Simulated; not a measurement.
# Structure of Ta₄GaSe₈

Ta₄GaSe₈, cubic, space group F4̄3m (No. 216); a = 10.205 Å. Cell and atoms were relaxed with PBEsol with D3(BJ) dispersion.

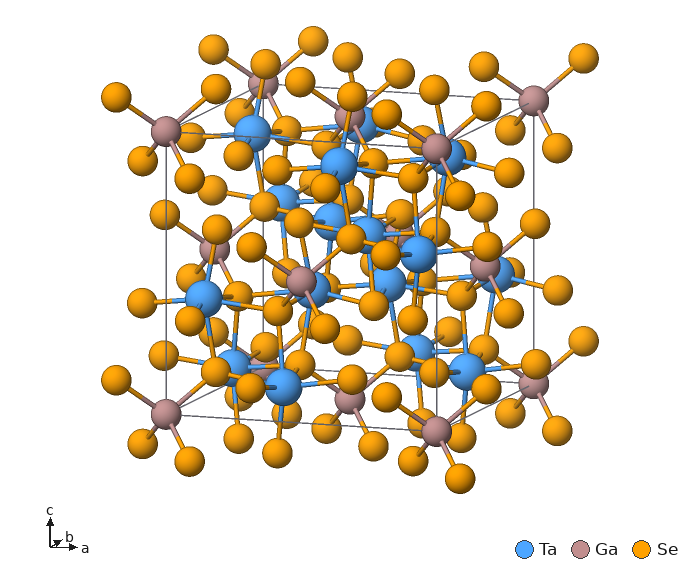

The frame is the conventional cell. Atoms beyond the cell are drawn where they complete the neighbours of those inside.

Each Ta has six Se neighbours, three at 2.51 Å and three at 2.71 Å. Around each Ga lie four Se, at the corners of a regular tetrahedron, 2.40 Å away. No two GaSe₄ tetrahedra have an atom in common. Taken together, the bonds run through the whole crystal in three dimensions.

The conventional cell holds 4 formula units in 1062.9 Å³, which makes a density of 8.91 g/cm³.

The run (cell relaxation, PBEsol+D3(BJ), Ta4GaSe8, 13 atoms, k-mesh 6×6×6, cutoff 420 eV) took 2.1 min on 4 threads of Arm Neoverse V1, shared host.
